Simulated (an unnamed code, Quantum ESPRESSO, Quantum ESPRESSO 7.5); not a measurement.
# Work function of Hf(0001), 6 layers

Aim: the work function of each face of Hf(0001), 6 layers, and how it moves with functional, pseudopotentials and boundary condition.

Calculated with Quantum ESPRESSO 7.5; plane-wave DFT, PBE, GBRV ultrasoft pseudopotentials (geometry and cross-check by the unnamed code with PAW datasets; geometry under PBE).

Experimental background.

“Anisotropic work function of elemental crystals” (2019, arxiv:1902.07811) quotes from earlier work for Hf (polycrystalline sample, no single face): work function, loosely compared (polycrystalline sample, no single face) 3.9 eV.

## Step 1: The structure

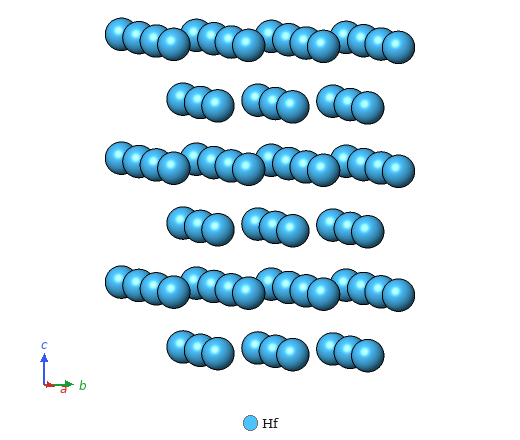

Start, viewed from the side, with the c axis up; hafnium blue. 3×3×1 cells are drawn. Some periodic images of atoms are drawn too.

The cell holds 6 atoms: 6 Hf. Its edges and angles: a = 3.200 Å, b = 3.200 Å, c = 28.656 Å, α = 90.0°, β = 90.0°, γ = 60.0°. It derives from Hf. Vacuum lies along c.

## Step 2: Geometry from the unnamed code

A relaxation in the unnamed code fixes the structure of this slab for the runs on it.

Input file input.yaml:

```yaml
crystal:
  lattice:
    - [3.2, 0.0, 0.0]
    - [1.6, 2.7712812921, 0.0]
    - [0.0, 0.0, 28.656]
  atoms:
    - { symbol: Hf, position: [0.6666666667, 0.6666666667, 0.279173646] }
    - { symbol: Hf, position: [0.0, 0.0, 0.3675041876] }
    - { symbol: Hf, position: [0.6666666667, 0.6666666667, 0.4558347292] }
    - { symbol: Hf, position: [0.0, 0.0, 0.5441652708] }
    - { symbol: Hf, position: [0.6666666667, 0.6666666667, 0.6324958124] }
    - { symbol: Hf, position: [0.0, 0.0, 0.720826354] }
kpoints:
  mp_grid: { grid: [12, 12, 1] }
hamiltonian:
  xc: pbe
scf:
  occupations: { method: fermi_dirac, width: 0.1 }
  convergence: { dr2_threshold: 1.0e-08 }
efield:
  axis: 3
  dipole_correction: true
  ramp_position: 0.97
  ramp_width: 0.04
relax:
  f_tol: 0.01
  constraints: [{ sites: [2, 3] }]
output:
  write_potential: true
  write_density: true
  volumetric_format: npy
```

On the command line:

```sh
> dft run input.yaml --threads 4 --pin off --max-ram 8192MiB --backend cpu --events-out ev --progress --plain --runs-dir out
```

Numbers of over 12 decimals in the logs are rounded to 6 here.

The log of the run:

```text
Engine: dft, aarch64-unknown-linux-gnu
Pseudopotentials: kind: paw
Pseudopotential: Hf, paw, valence charge 26, recommended cutoff 420 eV (normal), Hf.paw
Functional definition: PBE
  parameter kappa = 0.804
  parameter beta = 0.066725
  exchange = pbe_x(kappa = kappa, mu = beta*pi^2/3)
  correlation = pbe_c(beta = beta)
Crystal: 6 atoms, lattice volume = 254.124 Å³
Basis set: ecut = 420 eV, 5051 PW (Γ), exchange–correlation on 48×48×384 points (8 copies of the dense FFT grid, shifted against one another)
Bands: 94, of which v1, the nominal top of the filled ones, is band 78 counted from 1 (77 counted from 0)
Symmetry: 6 space group operations
k-points: 19 of 144 (time reversal used)
Non-local potential: Hf, projectors of the file, l = 0: 3, l = 1: 2, l = 2: 2, l = 3: 3
PAW form: soft (Blöchl's): semilocal exchange-correlation on the pseudo side does not see the compensation charge
PAW one-centre angular grid: Hf, 590 points (default); XC on 64 Gauss nodes
Initial density: superposition of atomic densities (neutral atoms: chi_scale 0, normalization atom), corrected by the library's trained network
Initial wavefunctions: pseudopotential atomic-orbital guess
Functional: x = pbe(κ = 0.804, μ = 0.219515), c = pbe(β = 0.066725)
SCF iter   1: F=—  HF=-94326.458266 eV  |F-HF|=—  |Δ(HF+E_count)|=         —  Δρ=1.06e-2  dr2=1.48e1  ethr=1.77e-3  p=-0.002 e·Å  D=-1.10e-3 V/Å  ΔV_dip=0.03 eV  dr2_dipole=1.71e-2  V_vac-E_F(+/−)=4.59/4.56 eV  ⟨swp⟩=5.3  Hψ=5673  notcnv=0  defer=12
efield: sawtooth ramp at fractional position 0.9700 (set: `efield.ramp_position`, or a place that a band, a saddle search or an elastic batch's reference lends), width 0.0400; the density the first Hamiltonian is built on has a dipole p = -0.002 e·Å; the dipole correction subtracts the counter field D = -1.10e-3 V/Å, which shifts the + side's vacuum level by +0.03 eV against the − side's; the planar-averaged density in the ramp window peaks in size at 7.7e-5 e/Å³
preconditioner: auto → LDOS  [metal: Δε(μ)=0.020 eV  Ē_g=17.099 eV  σ=0.100 eV  W_gap=0.05  n_scr=76 (ndim 8)  ℏωp=28.0 eV  f_vac=0.435  D(μ)=8.53/eV (n_scr^D=76)  β→1.0]
SCF iter   2: F=—  HF=-94326.264672 eV  |F-HF|=—  |Δ(HF+E_count)|=   1.94e-1  Δρ=2.53e-3  dr2=8.11e-2  ethr=1.77e-3  p=0.000 e·Å  D=2.86e-4 V/Å  ΔV_dip=-0.01 eV  dr2_dipole=1.82e-3  V_vac-E_F(+/−)=4.32/4.33 eV  ⟨swp⟩=2.2  Hψ=2261  notcnv=0  defer=22
SCF iter   3: F=—  HF=-94326.261235 eV  |F-HF|=—  |Δ(HF+E_count)|=   3.44e-3  Δρ=1.76e-3  dr2=3.40e-2  ethr=5.20e-5  p=-0.000 e·Å  D=-1.75e-5 V/Å  ΔV_dip=0.00 eV  dr2_dipole=2.65e-6  V_vac-E_F(+/−)=4.37/4.37 eV  ⟨swp⟩=2.1  Hψ=3415  notcnv=0  defer=22
SCF iter   4: F=—  HF=-94326.258252 eV  |F-HF|=—  |Δ(HF+E_count)|=   2.98e-3  Δρ=3.32e-4  dr2=1.60e-3  ethr=2.18e-5  p=0.000 e·Å  D=9.11e-7 V/Å  ΔV_dip=-0.00 eV  dr2_dipole=1.31e-7  V_vac-E_F(+/−)=4.36/4.36 eV  ⟨swp⟩=2.0  Hψ=3381  notcnv=0  defer=22
SCF iter   5: F=—  HF=-94326.258313 eV  |F-HF|=—  |Δ(HF+E_count)|=   6.11e-5  Δρ=1.44e-4  dr2=7.50e-5  ethr=1.02e-6  p=0.000 e·Å  D=5.04e-6 V/Å  ΔV_dip=-0.00 eV  dr2_dipole=7.11e-8  V_vac-E_F(+/−)=4.36/4.36 eV  ⟨swp⟩=2.4  Hψ=2603  notcnv=0  defer=22
SCF iter   6: F=—  HF=-94326.258349 eV  |F-HF|=—  |Δ(HF+E_count)|=   3.63e-5  Δρ=5.30e-5  dr2=1.35e-5  ethr=4.81e-8  p=0.000 e·Å  D=2.49e-6 V/Å  ΔV_dip=-0.00 eV  dr2_dipole=7.71e-9  V_vac-E_F(+/−)=4.36/4.36 eV  ⟨swp⟩=2.1  Hψ=3086  notcnv=0  defer=22
SCF iter   7: F=—  HF=-94326.258338 eV  |F-HF|=—  |Δ(HF+E_count)|=   1.13e-5  Δρ=2.23e-5  dr2=1.34e-6  ethr=8.67e-9  p=0.000 e·Å  D=1.02e-6 V/Å  ΔV_dip=-0.00 eV  dr2_dipole=6.63e-9  V_vac-E_F(+/−)=4.36/4.36 eV  ⟨swp⟩=2.1  Hψ=3219  notcnv=0  defer=22
SCF iter   8: F=—  HF=-94326.258340 eV  |F-HF|=—  |Δ(HF+E_count)|=   1.92e-6  Δρ=8.84e-6  dr2=2.40e-7  ethr=8.56e-10  p=0.000 e·Å  D=8.51e-7 V/Å  ΔV_dip=-0.00 eV  dr2_dipole=2.56e-9  V_vac-E_F(+/−)=4.36/4.36 eV  ⟨swp⟩=2.2  Hψ=3232  notcnv=0  defer=22
SCF iter   9: F=—  HF=-94326.258341 eV  |F-HF|=—  |Δ(HF+E_count)|=   6.04e-7  Δρ=2.80e-6  dr2=1.97e-8  ethr=1.54e-10  p=0.000 e·Å  D=1.13e-6 V/Å  ΔV_dip=-0.00 eV  dr2_dipole=6.19e-11  V_vac-E_F(+/−)=4.36/4.36 eV  ⟨swp⟩=2.6  Hψ=3263  notcnv=0  defer=22
SCF iter  10: F=-94326.258341 eV  HF=-94326.258341 eV  |F-HF|=5.09e-9  |Δ(HF+E_count)|=   9.79e-8  Δρ=1.10e-6  dr2=4.61e-9  ethr=6.41e-12  p=0.000 e·Å  D=1.34e-6 V/Å  ΔV_dip=-0.00 eV  dr2_dipole=7.35e-14  V_vac-E_F(+/−)=4.36/4.36 eV  ⟨swp⟩=9.9  Hψ=14128  notcnv=0
SCF 1 converged in 10 iterations: F = -94326.258341 eV  dr2 = 4.61e-9
  greatest PAW one-centre occupation: 0.999 electrons in one spin orbital (limit 2), on the Hf atom at site 0 (counted from 0), in its partial waves of l = 0
relax step   1: F+E_penalty+E_count = -94326.25834087 eV  Δ(F+E_penalty+E_count) = +0.000e0 eV  max|allowed force component| = 6.888e-1 eV/Å  Δτ_max = 0.0000 Å  (10 SCF iters, accepted)
Initial density: handed on by an earlier stage of this run
Initial wavefunctions: those handed on with the density
iter 1 solved again at ethr=1.50e-3 eV; its pass at ethr=3.10e-3 eV (dr2=2.35e0 eV) is discarded
SCF iter   1: F=—  HF=-94326.467039 eV  |F-HF|=—  |Δ(HF+E_count)|=         —  Δρ=1.03e-2  dr2=2.40e0  ethr=1.50e-3  p=0.000 e·Å  D=1.33e-6 V/Å  ΔV_dip=-0.00 eV  dr2_dipole=8.09e-11  V_vac-E_F(+/−)=4.42/4.42 eV  ⟨swp⟩=1.0  Hψ=5911  notcnv=0  defer=18
efield: sawtooth ramp at fractional position 0.9700 (set: `efield.ramp_position`, or a place that a band, a saddle search or an elastic batch's reference lends), width 0.0400; the density the first Hamiltonian is built on has a dipole p = 0.000 e·Å; the dipole correction subtracts the counter field D = 1.33e-6 V/Å, which shifts the + side's vacuum level by -0.00 eV against the − side's; the planar-averaged density in the ramp window peaks in size at 1.7e-6 e/Å³
preconditioner: auto → LDOS  [metal: Δε(μ)=0.111 eV  Ē_g=17.106 eV  σ=0.100 eV  W_gap=0.26  n_scr=76 (ndim 8)  ℏωp=28.0 eV  f_vac=0.448  D(μ)=6.04/eV (n_scr^D=18)  β→1.0]
SCF iter   2: F=—  HF=-94326.299741 eV  |F-HF|=—  |Δ(HF+E_count)|=   1.67e-1  Δρ=6.80e-3  dr2=4.57e-1  ethr=1.50e-3  p=0.000 e·Å  D=7.67e-6 V/Å  ΔV_dip=-0.00 eV  dr2_dipole=4.92e-6  V_vac-E_F(+/−)=4.11/4.11 eV  ⟨swp⟩=3.2  Hψ=2428  notcnv=0  defer=18
SCF iter   3: F=—  HF=-94326.254954 eV  |F-HF|=—  |Δ(HF+E_count)|=   4.48e-2  Δρ=3.01e-3  dr2=5.37e-2  ethr=2.93e-4  p=0.000 e·Å  D=1.09e-6 V/Å  ΔV_dip=-0.00 eV  dr2_dipole=3.44e-7  V_vac-E_F(+/−)=4.25/4.25 eV  ⟨swp⟩=2.8  Hψ=3770  notcnv=0  defer=32
[...]
SCF iter   8: F=—  HF=-94326.358979 eV  |F-HF|=—  |Δ(HF+E_count)|=   1.29e-6  Δρ=7.58e-6  dr2=4.73e-7  ethr=1.20e-9  p=0.000 e·Å  D=1.32e-6 V/Å  ΔV_dip=-0.00 eV  dr2_dipole=1.95e-12  V_vac-E_F(+/−)=4.34/4.34 eV  ⟨swp⟩=2.2  Hψ=2892  notcnv=0  defer=31
SCF iter   9: F=—  HF=-94326.358979 eV  |F-HF|=—  |Δ(HF+E_count)|=   1.32e-7  Δρ=2.73e-6  dr2=5.88e-8  ethr=3.03e-10  p=0.000 e·Å  D=1.31e-6 V/Å  ΔV_dip=-0.00 eV  dr2_dipole=5.78e-11  V_vac-E_F(+/−)=4.34/4.34 eV  ⟨swp⟩=3.1  Hψ=3660  notcnv=0  defer=31
SCF iter  10: F=—  HF=-94326.358979 eV  |F-HF|=—  |Δ(HF+E_count)|=   1.43e-8  Δρ=1.54e-6  dr2=1.73e-8  ethr=6.41e-12  p=0.000 e·Å  D=1.33e-6 V/Å  ΔV_dip=-0.00 eV  dr2_dipole=1.26e-13  V_vac-E_F(+/−)=4.34/4.34 eV  ⟨swp⟩=11.5  Hψ=15377  notcnv=0
SCF iter  11: F=-94326.358979 eV  HF=-94326.358979 eV  |F-HF|=2.33e-10  |Δ(HF+E_count)|=   2.60e-9  Δρ=6.30e-7  dr2=3.70e-9  ethr=6.41e-12  p=0.000 e·Å  D=1.35e-6 V/Å  ΔV_dip=-0.00 eV  dr2_dipole=1.46e-12  V_vac-E_F(+/−)=4.34/4.34 eV  ⟨swp⟩=10.3  Hψ=13356  notcnv=0
SCF 3 converged in 11 iterations: F = -94326.358979 eV  dr2 = 3.70e-9
  greatest PAW one-centre occupation: 0.999 electrons in one spin orbital (limit 2), on the Hf atom at site 5 (counted from 0), in its partial waves of l = 0
relax step   3: F+E_penalty+E_count = -94326.35897944 eV  Δ(F+E_penalty+E_count) = -1.006e-1 eV  max|allowed force component| = 1.190e-1 eV/Å  Δτ_max = 0.0672 Å  (11 SCF iters, accepted)
SCF iter   1: F=—  HF=-94326.362640 eV  |F-HF|=—  |Δ(HF+E_count)|=         —  Δρ=8.06e-4  dr2=2.26e-2  ethr=6.81e-5  p=0.000 e·Å  D=1.35e-6 V/Å  ΔV_dip=-0.00 eV  dr2_dipole=4.55e-11  V_vac-E_F(+/−)=4.35/4.35 eV  ⟨swp⟩=2.0  Hψ=2673  notcnv=0  defer=30
efield: sawtooth ramp at fractional position 0.9700 (set: `efield.ramp_position`, or a place that a band, a saddle search or an elastic batch's reference lends), width 0.0400; the density the first Hamiltonian is built on has a dipole p = 0.000 e·Å; the dipole correction subtracts the counter field D = 1.35e-6 V/Å, which shifts the + side's vacuum level by -0.00 eV against the − side's; the planar-averaged density in the ramp window peaks in size at 1.4e-6 e/Å³
preconditioner: auto → LDOS  [metal: Δε(μ)=0.006 eV  Ē_g=17.055 eV  σ=0.100 eV  W_gap=0.02  n_scr=76 (ndim 8)  ℏωp=28.0 eV  f_vac=0.443  D(μ)=7.04/eV (n_scr^D=20)  β→1.0]
SCF iter   2: F=—  HF=-94326.361467 eV  |F-HF|=—  |Δ(HF+E_count)|=   1.17e-3  Δρ=5.20e-4  dr2=2.17e-3  ethr=1.45e-5  p=0.000 e·Å  D=1.79e-6 V/Å  ΔV_dip=-0.00 eV  dr2_dipole=4.09e-8  V_vac-E_F(+/−)=4.33/4.33 eV  ⟨swp⟩=2.0  Hψ=2268  notcnv=0  defer=30
SCF iter   3: F=—  HF=-94326.361323 eV  |F-HF|=—  |Δ(HF+E_count)|=   1.44e-4  Δρ=2.63e-4  dr2=4.13e-4  ethr=1.39e-6  p=0.000 e·Å  D=1.08e-6 V/Å  ΔV_dip=-0.00 eV  dr2_dipole=3.21e-9  V_vac-E_F(+/−)=4.34/4.34 eV  ⟨swp⟩=2.0  Hψ=3149  notcnv=0  defer=30
SCF iter   4: F=—  HF=-94326.361236 eV  |F-HF|=—  |Δ(HF+E_count)|=   8.67e-5  Δρ=5.58e-5  dr2=1.62e-5  ethr=2.65e-7  p=0.000 e·Å  D=1.17e-6 V/Å  ΔV_dip=-0.00 eV  dr2_dipole=1.37e-9  V_vac-E_F(+/−)=4.33/4.33 eV  ⟨swp⟩=2.0  Hψ=3103  notcnv=0  defer=30
SCF iter   5: F=—  HF=-94326.361261 eV  |F-HF|=—  |Δ(HF+E_count)|=   2.53e-5  Δρ=2.44e-5  dr2=2.62e-6  ethr=1.04e-8  p=0.000 e·Å  D=1.26e-6 V/Å  ΔV_dip=-0.00 eV  dr2_dipole=3.16e-10  V_vac-E_F(+/−)=4.33/4.33 eV  ⟨swp⟩=2.0  Hψ=3189  notcnv=0  defer=30
SCF iter   6: F=—  HF=-94326.361246 eV  |F-HF|=—  |Δ(HF+E_count)|=   1.58e-5  Δρ=7.41e-6  dr2=3.60e-7  ethr=1.68e-9  p=0.000 e·Å  D=1.27e-6 V/Å  ΔV_dip=-0.00 eV  dr2_dipole=7.93e-11  V_vac-E_F(+/−)=4.33/4.33 eV  ⟨swp⟩=2.1  Hψ=3251  notcnv=0  defer=30
SCF iter   7: F=—  HF=-94326.361246 eV  |F-HF|=—  |Δ(HF+E_count)|=   1.99e-7  Δρ=2.39e-6  dr2=2.21e-8  ethr=2.31e-10  p=0.000 e·Å  D=1.30e-6 V/Å  ΔV_dip=-0.00 eV  dr2_dipole=7.44e-14  V_vac-E_F(+/−)=4.33/4.33 eV  ⟨swp⟩=2.1  Hψ=2786  notcnv=0  defer=30
SCF iter   8: F=-94326.361246 eV  HF=-94326.361246 eV  |F-HF|=6.11e-10  |Δ(HF+E_count)|=   2.42e-8  Δρ=8.89e-7  dr2=3.71e-9  ethr=6.41e-12  p=0.000 e·Å  D=1.32e-6 V/Å  ΔV_dip=-0.00 eV  dr2_dipole=3.31e-13  V_vac-E_F(+/−)=4.33/4.33 eV  ⟨swp⟩=10.5  Hψ=14619  notcnv=0
SCF 4 converged in 8 iterations: F = -94326.361246 eV  dr2 = 3.71e-9
relax step   4: F+E_penalty+E_count = -94326.36124573 eV  Δ(F+E_penalty+E_count) = -2.266e-3 eV  max|allowed force component| = 4.613e-3 eV/Å  Δτ_max = 0.0116 Å  (8 SCF iters, accepted)
NSCF: frozen V_eff on 19 k-points
the band table was solved once a step of the walk had ended and its energy, with any forces and stress, was formed, with the checks that follow a solve (7615 applications of the Hamiltonian). They found nothing against the state; the energy, forces and stress were not computed again (output.eigenvalues in the input reference)
WARN: The output density's exchange-correlation potential varies sharply where the density is thin. Do not read a vacuum level from v_tot or v_xc, or from such a field of the output density. On a cell that repeats whose density bears no net charge and no dipole along the vacuum's axis use v_es (v_loc + v_h of the components); under efield.dipole_correction with no amplitude use v_es + v_field, which holds any externa [...]
SCF converged after 8 iterations
Free energy (F): -94326.361246 eV
Harris-Foulkes:  -94326.361246 eV  (|F-HF|=6.11e-10)
Internal energy: -94326.126474 eV  (E = F + TS)
E sigma→0 (E₀):  -94326.243860 eV
Entropy (-TS):   -0.234772 eV (-39.129 meV/atom)
Fermi energy:    8.559579 eV
Dipole field:    D = 0.000001 V/Å  (p = 0.000001 e·Å, saw-weighted, corrected)
Work function:   Φ+ = 4.3325 eV   Φ− = 4.3326 eV
Levels:          The Fermi level and band energies are counted from a zero that moves with the ramp; work functions are not
--- Per-component energies (eV) ---
  E_band       = -1552.652544
  E_kinetic    = 2543.156959
  E_local      = -300505.593252  (includes V_loc(G=0)·N_el)
  E_nonlocal   = -7466.242813
  E_hartree    = 148469.403822
  E_xc         = -1798.764110
  E_vxc        = -1594.466887  (∫ρ·V_xc dr)
  E_paw        = -41566.547269  (= ΣΔE_a)
  E_vpaw       = 8531.662924  (= ΣTr[D̂ρ^β])
  E_aug_tail   = -0.000008  (compensation charges beyond the density's cutoff)
  E_efield     = 0.000000  (sawtooth field / dipole correction)
  E_vefield    = -0.000028  (∫n·V_field dr)
  E_ewald      = 105998.460196
  E_smearing   = -0.234772  (= −TS)
  E_closure    = 0.000000  (closes the sum)
  Σ components = -94326.361246   (vs F -94326.361246, Δ=0.00e0)
--- Forces (eV/Å), atoms counted from 1 ---
  atom   1  Hf    -0.00000000     0.00000000    -0.00116439
  atom   2  Hf    -0.00000000    -0.00000000     0.00461263
  atom   3  Hf    -0.00000000     0.00000000     0.12553386
  atom   4  Hf    -0.00000000    -0.00000000    -0.12553452
  atom   5  Hf    -0.00000000     0.00000000    -0.00461214
  atom   6  Hf    -0.00000000    -0.00000000     0.00116465
  max |Σ_I F_I| component: 9.67e-8 eV/Å
--- Band table (eV; the first three rows and the last of 19) ---
  k-point 0: bands = [... 74 lower, 8.8491, 8.9664, 9.3028, 9.5976, 9.5976, 9.6016, 9.6016, 9.7077, ... 12 higher]
  k-point 1: bands = [... 74 lower, 8.6855, 8.8372, 9.0736, 9.3537, 9.3710, 9.5259, 9.7136, 9.7382, ... 12 higher]
  k-point 2: bands = [... 74 lower, 8.2763, 8.3898, 8.7250, 8.8009, 8.8549, 9.2237, 9.5315, 9.7064, ... 12 higher]
  k-point 18: bands = [... 74 lower, 7.2298, 7.4288, 7.4288, 8.4651, 8.4651, 8.7047, 8.7047, 8.7424, ... 12 higher]
--- Relaxed structure (4 steps of the walk, 3 accepted, 0 SCFs on fresh bases) ---
  F+E_penalty+E_count = -94326.36124573 eV   max|allowed force component| = 4.613e-3 eV/Å
  atoms:
    - { symbol: Hf, position: [0.666667, 0.666667, 0.281643] }
    - { symbol: Hf, position: [0, 0, 0.364754] }
    - { symbol: Hf, position: [0.666667, 0.666667, 0.4558347292] }
    - { symbol: Hf, position: [0.0, 0.0, 0.544165] }
    - { symbol: Hf, position: [0.666667, 0.666667, 0.635246] }
    - { symbol: Hf, position: [0, 0, 0.718357] }
```

The job ended after 69 s (4 threads of Arm Neoverse V1, shared host; peak memory 0.95 GiB; 4.5 min of CPU time).

Relaxation path:

```csv
step,energy less that of the first step (eV),largest force component (eV/Å)
1,0.0000,0.6888
2,0.0131,0.9355
3,-0.1006,0.1190
4,-0.1029,0.0046
```

Relaxation step 2 was tried and not accepted.

Forces are held to the 6 operations that the run works with; a distortion that breaks them can't arise in this run.

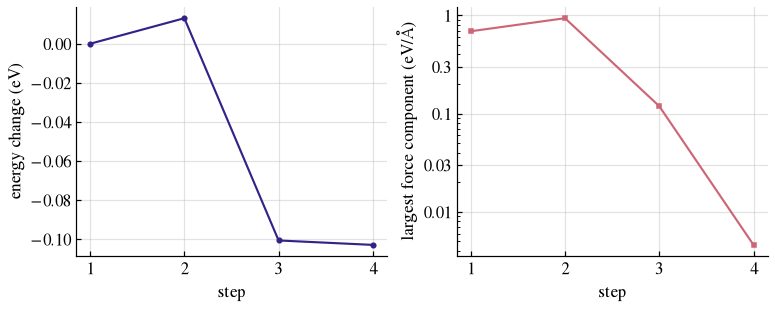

Energy and largest force along the relaxation.

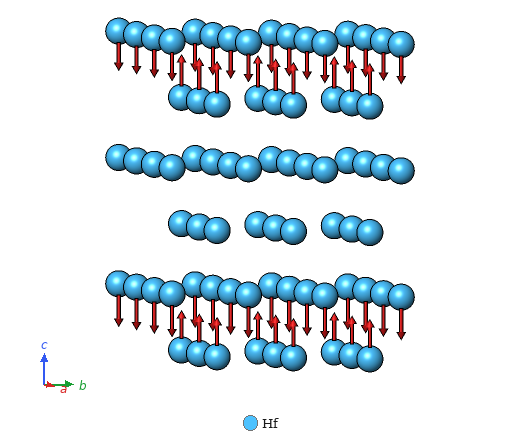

Displacements in the relaxation, exaggerated; the longest in the cell stands for 0.08 Å. 3×3×1 cells are drawn. Some periodic images of atoms are drawn too.

The atoms that moved most (Å):

```csv
atom,dx,dy,dz,length
Hf2,0.000,0.000,-0.079,0.079
Hf5,0.000,0.000,0.079,0.079
Hf6,0.000,0.000,-0.071,0.071
Hf1,0.000,0.000,0.071,0.071
```

Final coordinates:

```cif
data_structure
_symmetry_space_group_name_H-M 'P 1'
_symmetry_Int_Tables_number 1
_cell_length_a 3.2000
_cell_length_b 3.2000
_cell_length_c 28.6560
_cell_angle_alpha 90.000
_cell_angle_beta 90.000
_cell_angle_gamma 60.000
_cell_volume 254.12
loop_
_atom_site_label
_atom_site_type_symbol
_atom_site_fract_x
_atom_site_fract_y
_atom_site_fract_z
_atom_site_occupancy
Hf1 Hf 0.66667 0.66667 0.28164 1
Hf2 Hf 0.00000 0.00000 0.36475 1
Hf3 Hf 0.66667 0.66667 0.45583 1
Hf4 Hf 0.00000 0.00000 0.54417 1
Hf5 Hf 0.66667 0.66667 0.63525 1
Hf6 Hf 0.00000 0.00000 0.71836 1
```

The relaxation lowers the energy by 17 meV an atom. Held were the atoms numbered 3 and 4; the forces quoted are those on the free ones.

Read from the output:

- free energy: -94326.3612 eV
- energy at zero smearing: -94326.2439 eV
- smearing term TS: 0.2348 eV
- Fermi energy: 8.560 eV
- symmetry operations: 6
- work function of the upper face: 4.333 eV
- work function of the lower face: 4.333 eV
- dipole along the normal: 8.85e-7 e·Å

[end of part 1 of 6]

[Logs are printed without paths, hosts, clocks, repeated set-up lines and the standing remarks that a program may print on its own settings, such as how far it seeks lower states.]

[Hosts, paths, dates, database ids (printed as entryN), source tags and the programs' standing remarks are cut or masked in the printed files.]

[Maps of the electrostatic potential energy from the unnamed code leave out the sawtooth potential of an applied field or a dipole correction, so their vacuum need not be flat; planar profiles and work functions include it.]
